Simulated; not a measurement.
## Electronic structure of Ti₆H (slab) in real space

The calculation's input:

```
crystal:
  lattice:
    - [2.8321726458, 0.0, 0.0]
    - [0.0, 4.5795363026, 0.0]
    - [0.0, 0.0, 23.5510893874]
  atoms:
    - { symbol: Ti, position: [0.5, 0.0, 0.1698435233] }
    - { symbol: Ti, position: [0.0, 0.5, 0.2259767339] }
    - { symbol: Ti, position: [0.5, 0.0, 0.2821099444] }
    - { symbol: Ti, position: [0.5, 0.5, 0.3394934593] }
    - { symbol: Ti, position: [0.0, 0.0, 0.3940191404] }
    - { symbol: Ti, position: [0.5, 0.5, 0.4480085492] }
    - { symbol: H, position: [0.75, 0.75, 0.5146721321] }
basis:
  ecutwfc: 420
kpoints:
  mp_grid: { grid: [9, 6, 1] }
hamiltonian:
  xc: pbe
scf:
  occupations: { method: gaussian, width: 0.1 }
output:
  forces: true
  eigenvalues: true
  write_density: true
  write_potential: true
  elf: true
  volumetric_format: npy
efield:
  axis: 3
  dipole_correction: true
  ramp_width: 0.04
```

Run with:

```sh
dft run input.yaml --threads 1 --pin off --max-ram 3072MiB --backend cpu --events-out ev --progress --plain --runs-dir out
```

Not relaxed (largest force 1.6 eV/Å); computed without spin polarisation.

The calculation used an electronic-structure code, DFT PBE, scalar-relativistic, plane waves, PAW.

In a PAW calculation such maps are meaningful between the atoms, not at the nuclei.

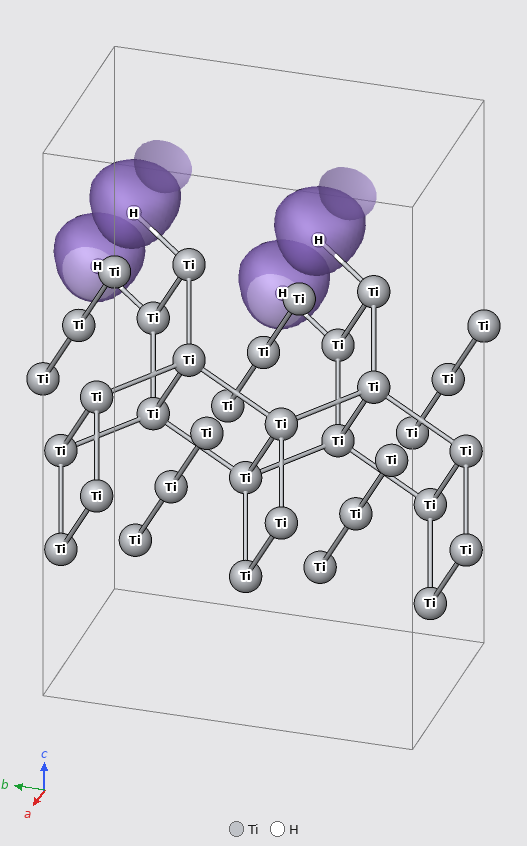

Figure 1. Isosurface of the electron localisation function at 0.9 (purple), seen at an oblique angle. Only the valence region is drawn (cores and ρ < 0.01 e/Å³ removed). Sticks mark near contacts.

**What do the ELF domains correspond to?**

The ELF exceeds this value in one region around a hydrogen nucleus, counted in one cell of 7 atoms. Counts are for one cell; the picture repeats the cell along the surface. Along the contacts the grid gives the following. Ti–H (2.07 Å): the ELF climbs to about 1 towards the hydrogen. Ti–Ti (2.56 Å): the ELF is about 0.15 at the midpoint: no shared electron pair shows on this line.

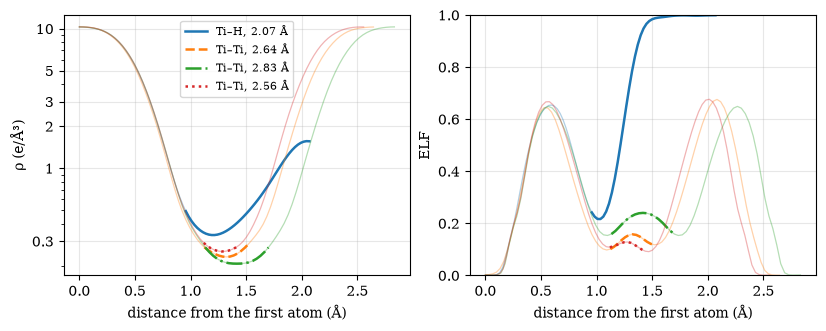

Figure 2. Valence electron density and ELF along straight lines between neighbouring atoms. Thin, pale parts lie inside the atomic spheres.

**What can be read from the curves?**

Ti–H (2.07 Å): ρ is about 0.39 e/Å³ halfway; the ELF climbs to about 1 towards the hydrogen.
Ti–Ti (2.64 Å): ρ at the midpoint is about 0.23 e/Å³; the ELF is about 0.15 at the midpoint: no localised pair shows between them.
Ti–Ti (2.83 Å): the density is about 0.21 e/Å³ at the midpoint; the ELF is about 0.25 at the midpoint: no localised pair shows between them.
Ti–Ti (2.56 Å): ρ at the midpoint is about 0.25 e/Å³; the ELF is about 0.15 at the midpoint (no localised pair shows between them).

**Does the calculation give a band gap?**

It is metallic or semimetallic at this level of theory: no gap opens.

The PBE single point behind this (7 atoms in its input) took 44 s of wall time on one thread of Arm Neoverse V2. The host was shared with other jobs. The program was a development build.
